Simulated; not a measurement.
# Density of states of SnS₂

SnS₂, hexagonal, space group P6₃mc (No. 186), with a = 3.676 Å and c = 12.339 Å. Computed with LDA (a plane-wave cutoff of 420 eV and 12 × 12 × 4 k-points). The curves are smoothed (Gaussian, σ = 0.1 eV). Zero is the top of the valence band.

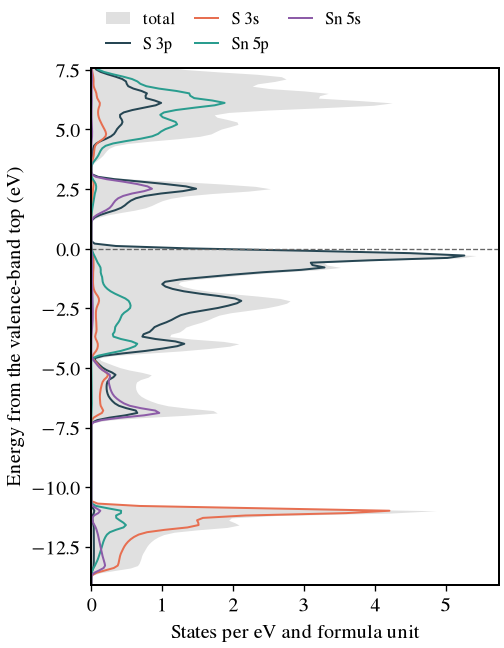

At the top of the valence band, within 1 eV of its edge, the states are almost purely S 3p (95 %). A gap of 1.2 eV follows; the lowest empty states (up to 1.5 eV above the edge) are a mix of S 3p (57 %) and Sn 5s (34 %). The tallest filled peak in the plot stands near −0.3 eV and is almost purely S 3p (97 %). The filled states in the plot form two groups, 3.8 eV from each other: 12 electrons per formula unit between −7.1 and 0.0 eV (S 3p leads) and 4 electrons per formula unit between −13.5 and −10.9 eV (S 3s leads).

LDA as a rule gives too small a gap. The run has no spin–orbit coupling, which matters for Sn. SnS₂ normally takes another structure (P3̄m1).

Cost of the run (SCF, fields at the nuclei and DOS, LDA, SnS2, 6 atoms, k-mesh 12×12×4, cutoff 420 eV, dense mesh 12×12×4): 6.4 s of wall time on 8 threads of Intel Xeon at 2.60GHz (Ice Lake), shared host.
